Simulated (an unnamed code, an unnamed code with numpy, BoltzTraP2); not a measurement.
# Band extrema and thermoelectric coefficients of NaCoO2, part 3 of 4

How do electrons and holes move in NaCoO2? Find the band edges, their curvature and the transport coefficients against doping.

unnamed code; DFT PBEsol, scalar-relativistic, plane waves, PAW.

So far, gap on the ground-state mesh (eV): step 2 (a first look on a coarse mesh) 0.639; step 3 (rough relaxation) 0.910; step 4 (relaxation) 0.831; step 5 (tighter thresholds) 0.831; step 6 (band mesh and path) 0.831. The relaxed cell has a = 2.873, c = 15.774 Å (conventional setting).

## (8) Search between mesh points

input.yaml

```yaml
crystal:
  lattice:
    - [1.4363629891, 0.8292845584, 5.2580791453]
    - [-1.4363629891, 0.8292845584, 5.2580791453]
    - [0.0, -1.6585691169, 5.2580791453]
  atoms:
    - { symbol: Na, position: [0.8303788645, 0.8303788645, 0.8303788645] }
    - { symbol: Co, position: [0.000879963, 0.000879963, 0.000879963] }
    - { symbol: O, position: [0.605488323, 0.605488323, 0.605488323] }
    - { symbol: O, position: [0.3956088495, 0.3956088495, 0.3956088495] }
kpoints:
  mp_grid: { grid: [12, 12, 12] }
hamiltonian:
  xc: pbesol
scf:
  occupations: { method: gaussian, width: 0.01 }
  n_extra_bands: 10
output:
  eigenvalues: true
  eigenstates:
    kpoints:
      - [0.157035839, 0.419107623, 0.419107623]
      - [0.162447754, 0.413695708, 0.419107623]
      - [0.16016041, 0.422232193, 0.412858482]
      - [0.17684718, 0.438918963, 0.438918963]
      - [0.163072046, 0.417490226, 0.414688813]
      - [0.158653236, 0.413071416, 0.423526432]
      - [0.174871374, 0.429289554, 0.433116356]
      - [0.146853908, 0.401272088, 0.405098889]
      [... 49 more points cut here ...]
checkpoint:
  read: start.run
  write: ck
  compress: false
  write_wavefunctions: false
  write_every: 100000
```

Launch:

```sh
$ dft run input.yaml --threads 2 --pin off --max-ram 5120MiB --backend cpu --events-out ev --progress --plain --runs-dir out
```

Numbers of over 12 decimals in the logs are rounded to 6 here.

Output:

```text
[...]
Crystal: 4 atoms, lattice volume = 37.579 Å³
Basis set: ecut = 420 eV, 743 PW (Γ), FFT grids on a1−a2, a2, −a2+a3
Bands: 29, of which v1, the nominal top of the filled ones, is band 19 counted from 1 (18 counted from 0)
Symmetry: 6 space group operations
[...]
k-points: 189 of 1728 (time reversal used)
[...]
--- Band table (eV; the first three rows and the last of 189) ---
  k-point 0: bands = [... 15 lower, 8.6772, 9.7984, 9.7984, 10.7159, 13.0815, 13.0815, 14.3200, 19.0930, ... 6 higher]
  k-point 1: bands = [... 15 lower, 8.4974, 9.9411, 10.0102, 10.7483, 12.8752, 13.0295, 14.6178, 19.4190, ... 6 higher]
  k-point 2: bands = [... 15 lower, 8.6624, 10.0565, 10.3368, 10.8040, 12.4666, 12.9176, 15.3170, 20.1843, ... 6 higher]
  k-point 188: bands = [... 15 lower, 8.7043, 9.7969, 9.7969, 10.9450, 13.0531, 13.0531, 15.8841, 17.8534, ... 6 higher]
[key lines of the parts left out:]
SCF converged after 2 iterations
Free energy (F): -7690.763439 eV
Fermi energy:    11.447032 eV
```

The job ended after 6.1 s (2 threads of Intel Xeon Platinum 8488C (Sapphire Rapids), shared host; peak memory 0.51 GiB; 12 s of CPU time).

## (9) Curvature at the band edges

Central differences along 13 directions give the curvature at each extremum. Two step lengths are used, which the caption names.

input.yaml, the sections that differ from step 8:

```yaml
output:
  eigenvalues: true
  eigenstates:
    kpoints:
      - [0.156376136, 0.418988097, 0.418988097]
      - [0.15820497, 0.417159263, 0.418988097]
      - [0.157432014, 0.420043975, 0.416876341]
      - [0.16307093, 0.425682891, 0.425682891]
      - [0.158415935, 0.418441534, 0.41749486]
      - [0.156922698, 0.416948298, 0.420481334]
      - [0.162403251, 0.42242885, 0.423722032]
      - [0.152935382, 0.412960982, 0.414254163]
      [... 151 more points cut here ...]
# crystal, kpoints, hamiltonian, scf, checkpoint: as in step 8
```

Output:

```text
[...]
Crystal: 4 atoms, lattice volume = 37.579 Å³
Basis set: ecut = 420 eV, 743 PW (Γ), FFT grids on a1−a2, a2, −a2+a3
Bands: 29, of which v1, the nominal top of the filled ones, is band 19 counted from 1 (18 counted from 0)
Symmetry: 6 space group operations
[...]
k-points: 189 of 1728 (time reversal used)
[...]
SCF iter   2: F=-7690.763439 eV  HF=-7690.763439 eV  |F-HF|=4.64e-11  |Δ(HF+E_count)|=   2.24e-8  Δρ=9.97e-7  dr2=2.67e-10  ethr=1.12e-12  ⟨swp⟩=4.7  Hψ=17013  notcnv=0
SCF 1 converged in 2 iterations: F = -7690.763439 eV  dr2 = 2.67e-10
[...]
SCF converged after 2 iterations
Free energy (F): -7690.763439 eV
[...]
Internal energy: -7690.763439 eV  (E = F + TS)
E sigma→0 (E₀):  -7690.763439 eV
Fermi energy:    11.447032 eV
[...]
--- Band table (eV; the first three rows and the last of 189) ---
  k-point 0: bands = [... 15 lower, 8.6772, 9.7984, 9.7984, 10.7159, 13.0815, 13.0815, 14.3200, 19.0930, ... 6 higher]
  k-point 1: bands = [... 15 lower, 8.4974, 9.9411, 10.0102, 10.7483, 12.8752, 13.0295, 14.6178, 19.4190, ... 6 higher]
  k-point 2: bands = [... 15 lower, 8.6624, 10.0565, 10.3368, 10.8040, 12.4666, 12.9176, 15.3170, 20.1843, ... 6 higher]
  k-point 188: bands = [... 15 lower, 8.7043, 9.7969, 9.7969, 10.9450, 13.0531, 13.0531, 15.8841, 17.8534, ... 6 higher]
```

Wall time 8.9 s (2 threads); peak memory 0.54 GiB.

This step gave:

```
gap                             : 0.8247 eV
least direct gap at the extrema : 0.9031 eV
```

Principal masses from central differences at 0.008 and 0.03 1/Å; none where several bands meet, where no mass tensor could be fitted or where the gap at the point is too small for a parabola. Band extrema:

| band | point | k1 | k2 | k3 | valleys in the zone | degeneracy | E - E_VBM (eV) | direct gap there (eV) | m1 (m_e) | m2 (m_e) | m3 (m_e) | DOS mass of one valley (m_e) | conductivity mass (m_e) | non-parabolicity (1/eV) |
| --- | --- | --- | --- | --- | --- | --- | --- | --- | --- | --- | --- | --- | --- | --- |
| conduction | (0.16,0.42,0.42) | 0.1564 | 0.419 | 0.419 | 6 | 1 | 0.8247 | 0.9031 | 0.639 | 1.28 | 1.46 | 1.06 | 0.99 | - |
| valence | (0.34,0.51,0.51) | 0.3436 | -0.492 | -0.492 | 6 | 1 | 0 | 1.196 | 2.12 | 4.48 | 27.6 | 6.4 | 4.11 | - |
| valence | (0,0.26,-0.26) | 0 | 0.2625 | -0.2625 | 6 | 1 | -0.1766 | 1.45 | 2.34 | 4.4 | 6.57 | 4.08 | 3.72 | - |

Cartesian directions of the cell. Directional masses, by row:

| band | point | branch from the edge | offset from the edge (eV) | m along 100 (m_e) | m along 010 (m_e) | m along 001 (m_e) | m along 110 (m_e) | m along 101 (m_e) | m along 011 (m_e) | m along 111 (m_e) |
| --- | --- | --- | --- | --- | --- | --- | --- | --- | --- | --- |
| conduction | (0.16,0.42,0.42) | 1 | 0 | 0.75 | 1.11 | 1.26 | 0.67 | 1.03 | 1.26 | 0.858 |
| valence | (0.34,0.51,0.51) | 1 | 0 | 3.36 | 8.21 | 3.2 | 2.76 | 4.99 | 6.44 | 4.24 |
| valence | (0,0.26,-0.26) | 1 | 0 | 2.67 | 3.66 | 6.56 | 2.44 | 4.08 | 4.97 | 3.3 |

The refined gap is 0.825 eV, 6 meV under the value on the ground-state mesh, which misses an extremum.

## (10) Transport from the interpolated bands

Boltzmann transport with one relaxation time: doping only moves the chemical potential, and τ drops out of the Seebeck and Hall coefficients.

This step: DFT PBEsol, scalar-relativistic, plane waves, PAW (unnamed code with numpy post-processing).

Numbers from this step:

```
hole density-of-states mass at 300 K     : 13.7 m_e, all valleys
electron density-of-states mass at 300 K : 3.7 m_e, all valleys; rough where light
gap used                                 : 0.8247 eV
```

Rigid bands, constant relaxation time; rows that the mesh does not resolve are left out; y agrees with x. Transport, by row, the first 40 of 48 rows:

| T (K) | doping (cm^-3, + holes) | mu - E_VBM (eV) | S x (uV/K) | S z (uV/K) | sigma/tau x (1/(Ω m s)) | sigma/tau z (1/(Ω m s)) | kappa_e/tau x (W/(m K s)) | kappa_e/tau z (W/(m K s)) | S² sigma/tau x (W/(m K² s)) | S² sigma/tau z (W/(m K² s)) | R_H, B along z (cm³/C) | Lorenz number (1e-8 V²/K²) | conductivity mass (m_e) | minority/majority carriers | mean S with tau ~ 1/DOS (uV/K) |
| --- | --- | --- | --- | --- | --- | --- | --- | --- | --- | --- | --- | --- | --- | --- | --- |
| 300 | -1.00e21 | 0.9113 | -105.4 | -103.1 | 2.61e19 | 1.76e19 | 1.64e14 | 1.10e14 | 2.90e11 | 1.87e11 | -0.00517 | 2.09 | 1.21 | 6.30e-16 | -61.3 |
| 300 | -3.00e20 | 0.852 | -183.9 | -181.4 | 8.32e18 | 5.70e18 | 4.85e13 | 3.28e13 | 2.82e11 | 1.88e11 | -0.0175 | 1.93 | 1.13 | 2.10e-14 | -135 |
| 300 | -1.00e20 | 0.8144 | -269.9 | -267.4 | 2.82e18 | 1.95e18 | 1.58e13 | 1.07e13 | 2.06e11 | 1.39e11 | -0.0525 | 1.86 | 1.11 | 2.70e-13 | -218.3 |
| 300 | -3.00e19 | 0.78 | -370.4 | -367.9 | 8.53e17 | 5.89e17 | 4.70e12 | 3.19e12 | 1.17e11 | 7.97e10 | -0.175 | 1.83 | 1.11 | 3.40e-12 | -317.6 |
| 300 | -1.00e19 | 0.7506 | -464.1 | -461.6 | 2.85e17 | 1.97e17 | 1.56e12 | 1.06e12 | 6.14e10 | 4.19e10 | -0.526 | 1.82 | 1.1 | 3.10e-11 | -410.9 |
| 300 | -3.00e18 | 0.7192 | -567.5 | -565 | 8.55e16 | 5.91e16 | 4.69e11 | 3.18e11 | 2.75e10 | 1.89e10 | -1.75 | 1.82 | 1.1 | 3.50e-10 | -514.2 |
| 300 | -1.00e18 | 0.6907 | -662.1 | -659.6 | 2.85e16 | 1.97e16 | 1.56e11 | 1.06e11 | 1.25e10 | 8.57e9 | -5.26 | 1.82 | 1.1 | 3.20e-9 | -608.7 |
| 300 | -1.00e17 | 0.6311 | -860.5 | -858 | 2.85e15 | 1.97e15 | 1.56e10 | 1.06e10 | 2.11e9 | 1.45e9 | -52.6 | 1.82 | 1.1 | 3.20e-7 | -807.1 |
| 300 | 1.00e17 | 0.2445 | 986.1 | 983.7 | 5.32e14 | 7.98e14 | 2.38e9 | 3.08e9 | 5.18e8 | 7.72e8 | 30.4 | 1.4 | 4.54 | 3.20e-7 | 972.4 |
| 300 | 1.00e18 | 0.1849 | 787.7 | 785.2 | 5.32e15 | 7.98e15 | 2.38e10 | 3.08e10 | 3.30e9 | 4.92e9 | 3.04 | 1.4 | 4.54 | 3.20e-9 | 774 |
| 300 | 3.00e18 | 0.1565 | 693 | 690.6 | 1.60e16 | 2.39e16 | 7.13e10 | 9.23e10 | 7.67e9 | 1.14e10 | 1.01 | 1.4 | 4.54 | 3.50e-10 | 679.4 |
| 300 | 1.00e19 | 0.1253 | 589.3 | 586.8 | 5.32e16 | 7.98e16 | 2.38e11 | 3.08e11 | 1.85e10 | 2.75e10 | 0.304 | 1.4 | 4.54 | 3.20e-11 | 575.6 |
| 300 | 3.00e19 | 0.0967 | 494.6 | 492.1 | 1.60e17 | 2.39e17 | 7.14e11 | 9.25e11 | 3.90e10 | 5.80e10 | 0.102 | 1.4 | 4.54 | 3.50e-12 | 481 |
| 300 | 1.00e20 | 0.0649 | 391 | 388.4 | 5.31e17 | 7.96e17 | 2.39e12 | 3.10e12 | 8.12e10 | 1.20e11 | 0.0308 | 1.41 | 4.55 | 3.10e-13 | 377.2 |
| 300 | 3.00e20 | 0.0346 | 296.7 | 293.7 | 1.58e18 | 2.38e18 | 7.30e12 | 9.39e12 | 1.39e11 | 2.05e11 | 0.0105 | 1.44 | 4.58 | 3.20e-14 | 282.7 |
| 300 | 1.00e21 | -0.0034 | 194.8 | 190.1 | 5.17e18 | 7.76e18 | 2.57e13 | 3.24e13 | 1.96e11 | 2.81e11 | 0.0034 | 1.54 | 4.67 | 2.20e-15 | 179.7 |
| 600 | -1.00e21 | 0.881 | -176.7 | -172.1 | 2.34e19 | 1.55e19 | 2.52e14 | 1.57e14 | 7.29e11 | 4.60e11 | -0.005 | 1.77 | 1.36 | 1.20e-7 | -118.1 |
| 600 | -3.00e20 | 0.8005 | -270 | -265.7 | 7.37e18 | 4.95e18 | 7.69e13 | 4.87e13 | 5.37e11 | 3.49e11 | -0.017 | 1.71 | 1.29 | 1.90e-6 | -209.7 |
| 600 | -1.00e20 | 0.7381 | -361.4 | -357.1 | 2.49e18 | 1.68e18 | 2.57e13 | 1.64e13 | 3.26e11 | 2.14e11 | -0.0514 | 1.69 | 1.27 | 1.90e-5 | -300.5 |
| 600 | -3.00e19 | 0.6738 | -463.9 | -459.5 | 7.52e17 | 5.07e17 | 7.77e12 | 4.99e12 | 1.62e11 | 1.07e11 | -0.172 | 1.7 | 1.26 | 2.20e-4 | -402.8 |
| 600 | -1.00e19 | 0.6166 | -557.5 | -552.6 | 2.52e17 | 1.70e17 | 2.75e12 | 1.86e12 | 7.82e10 | 5.18e10 | -0.514 | 1.82 | 1.26 | 0.002 | -496.7 |
| 600 | -3.00e18 | 0.5551 | -653.3 | -642.6 | 7.73e16 | 5.23e16 | 1.34e12 | 1.21e12 | 3.30e10 | 2.16e10 | -1.67 | 3.14 | 1.25 | 0.021 | -596.7 |
| 600 | -1.00e18 | 0.5053 | -697.5 | -652.2 | 3.02e16 | 2.09e16 | 1.72e12 | 1.97e12 | 1.47e10 | 8.87e9 | -4.17 | 11.1 | - | 0.15 | -667.4 |
| 600 | -1.00e17 | 0.4612 | -592 | -423.4 | 1.44e16 | 1.09e16 | 3.11e12 | 3.50e12 | 5.03e9 | 1.95e9 | -7.71 | 40.9 | - | 0.8 | -679 |
| 600 | 1.00e17 | 0.4496 | -508.2 | -291.8 | 1.23e16 | 9.82e15 | 3.59e12 | 3.86e12 | 3.18e9 | 8.36e8 | -8.3 | 53.4 | - | 0.8 | -658.3 |
| 600 | 1.00e18 | 0.4055 | 71.4 | 328.8 | 9.65e15 | 1.01e16 | 4.51e12 | 3.74e12 | 49200000 | 1.09e9 | -4.92 | 72.4 | - | 0.15 | -361.8 |
| 600 | 3.00e18 | 0.3557 | 584.7 | 643.8 | 1.57e16 | 2.00e16 | 2.85e12 | 1.96e12 | 5.37e9 | 8.28e9 | 0.158 | 24.9 | 5.04 | 0.021 | 296 |
| 600 | 1.00e19 | 0.2944 | 646.3 | 627.3 | 4.65e16 | 6.20e16 | 1.33e12 | 9.12e11 | 1.94e10 | 2.44e10 | 0.348 | 3.84 | 5.46 | 0.002 | 572.1 |
| 600 | 3.00e19 | 0.2375 | 568.6 | 541.1 | 1.38e17 | 1.85e17 | 1.53e12 | 1.13e12 | 4.46e10 | 5.41e10 | 0.127 | 1.52 | 5.51 | 2.20e-4 | 524.2 |
| 600 | 1.00e20 | 0.1748 | 466.9 | 438.3 | 4.58e17 | 6.13e17 | 4.17e12 | 3.17e12 | 1.00e11 | 1.18e11 | 0.0387 | 1.25 | 5.52 | 2.00e-5 | 425.9 |
| 600 | 3.00e20 | 0.1165 | 372.9 | 343.5 | 1.37e18 | 1.82e18 | 1.23e13 | 9.31e12 | 1.90e11 | 2.15e11 | 0.013 | 1.24 | 5.56 | 2.10e-6 | 331.5 |
| 600 | 1.00e21 | 0.049 | 271 | 239.2 | 4.49e18 | 5.89e18 | 4.11e13 | 3.06e13 | 3.30e11 | 3.37e11 | 0.004 | 1.26 | 5.69 | 1.70e-7 | 227.2 |
| 900 | -1.00e21 | 0.8311 | -224.6 | -213.6 | 2.01e19 | 1.30e19 | 2.87e14 | 1.51e14 | 1.02e12 | 5.93e11 | -0.00484 | 1.51 | 1.59 | 1.20e-4 | -160.7 |
| 900 | -3.00e20 | 0.7251 | -322.3 | -312.1 | 6.32e18 | 4.12e18 | 9.08e13 | 5.01e13 | 6.57e11 | 4.01e11 | -0.0165 | 1.54 | 1.52 | 0.0016 | -258.1 |
| 900 | -1.00e20 | 0.6371 | -411.3 | -399.4 | 2.17e18 | 1.42e18 | 3.83e13 | 2.48e13 | 3.66e11 | 2.26e11 | -0.049 | 1.96 | 1.49 | 0.014 | -348.8 |
| 900 | -3.00e19 | 0.5519 | -478.6 | -451.3 | 7.52e17 | 5.00e17 | 3.48e13 | 3.03e13 | 1.72e11 | 1.02e11 | -0.139 | 5.54 | - | 0.13 | -433 |
| 900 | -1.00e19 | 0.5026 | -465.6 | -402.1 | 4.23e17 | 2.91e17 | 4.93e13 | 4.57e13 | 9.17e10 | 4.71e10 | -0.232 | 14.1 | - | 0.45 | -464 |
| 900 | -3.00e18 | 0.4813 | -427.7 | -337.5 | 3.39e17 | 2.41e17 | 5.90e13 | 5.39e13 | 6.21e10 | 2.75e10 | -0.272 | 20.8 | - | 0.78 | -464.9 |
| 900 | -1.00e18 | 0.475 | -410.9 | -311.9 | 3.20e17 | 2.30e17 | 6.20e13 | 5.63e13 | 5.40e10 | 2.24e10 | -0.281 | 23 | - | 0.92 | -462.7 |
| 900 | -1.00e17 | 0.4722 | -402.4 | -299.3 | 3.12e17 | 2.26e17 | 6.34e13 | 5.73e13 | 5.04e10 | 2.02e10 | -0.285 | 24.1 | - | 0.99 | -461.3 |

Mean of the diagonal. The Seebeck coefficient by p-type doping:

| p-type doping (cm^-3) | 300 K (μV/K) | 600 K (μV/K) | 900 K (μV/K) |
| --- | --- | --- | --- |
| 1.0e17 | 985 | -436 | -366 |
| 1.0e18 | 787 | 157 | -355 |
| 3.0e18 | 692 | 604 | -329 |
| 1.0e19 | 588 | 640 | -220 |
| 3.0e19 | 494 | 559 | 107 |
| 1.0e20 | 390 | 457 | 412 |
| 3.0e20 | 296 | 363 | 393 |
| 1.0e21 | 193 | 260 | 299 |

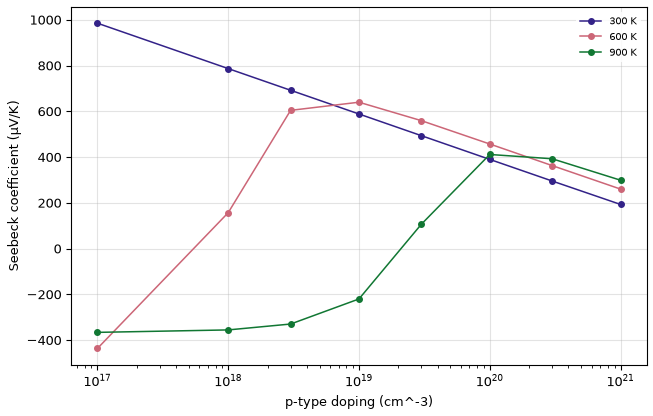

Seebeck coefficient against p-type doping.

The density of states has structure finer than the step of the table below, so its rows give means over 0.2 eV, whole bins alone (the curve runs from -1.5 to 2.32 eV). Peaks (eV: height): -0.98: 11.9, -0.54: 10.7, -0.50: 10.8, -0.28: 10.8, 1.52: 7.72, 1.82: 6.1.

The density of states by energy, zero at the valence-band maximum; means over each step:

| energy (eV) | density of states (states/eV/cell) |
| --- | --- |
| -1.4 | 0 |
| -1.2 | 1.07 |
| -1.0 | 6.53 |
| -0.8 | 3.47 |
| -0.6 | 5.93 |
| -0.4 | 5.75 |
| -0.2 | 6.24 |
| 0.0 | 1.02 |
| 0.2 | 0 |
| 0.4 | 0 |
| 0.6 | 0 |
| 0.8 | 0.129 |
| 1.0 | 1.13 |
| 1.2 | 2.74 |
| 1.4 | 5.99 |
| 1.6 | 4.59 |
| 1.8 | 4.30 |
| 2.0 | 1.13 |
| 2.2 | 0 |

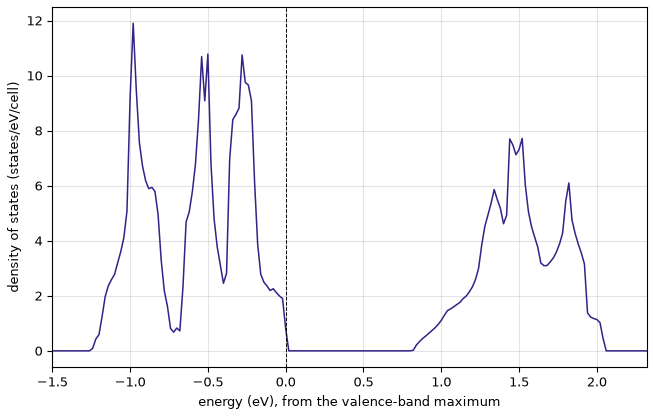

Density of states against energy.

The hot, lightly doped rows show conduction by both carriers. Its onset is set by the gap, which a semilocal level does not get right.

Settings: bands on 18×18×18 points, 3236 star functions (5 a point), sums on 120×120×120; no shift of the gap.

The thermal density-of-states mass of electrons, 3.7 mₑ, agrees with 3.5 mₑ from the curvature and the valley count.

[end of part 3 of 4]

[Launcher and loader lines and one remark on files are left out of these logs.]

[Logs are printed without paths, hosts, clocks, repeated set-up lines and the standing remarks that a program may print on its own settings, such as how far it seeks lower states.]

[Hosts, paths, dates, database ids (printed as entryN), source tags and the programs' standing remarks are cut or masked in the printed files.]
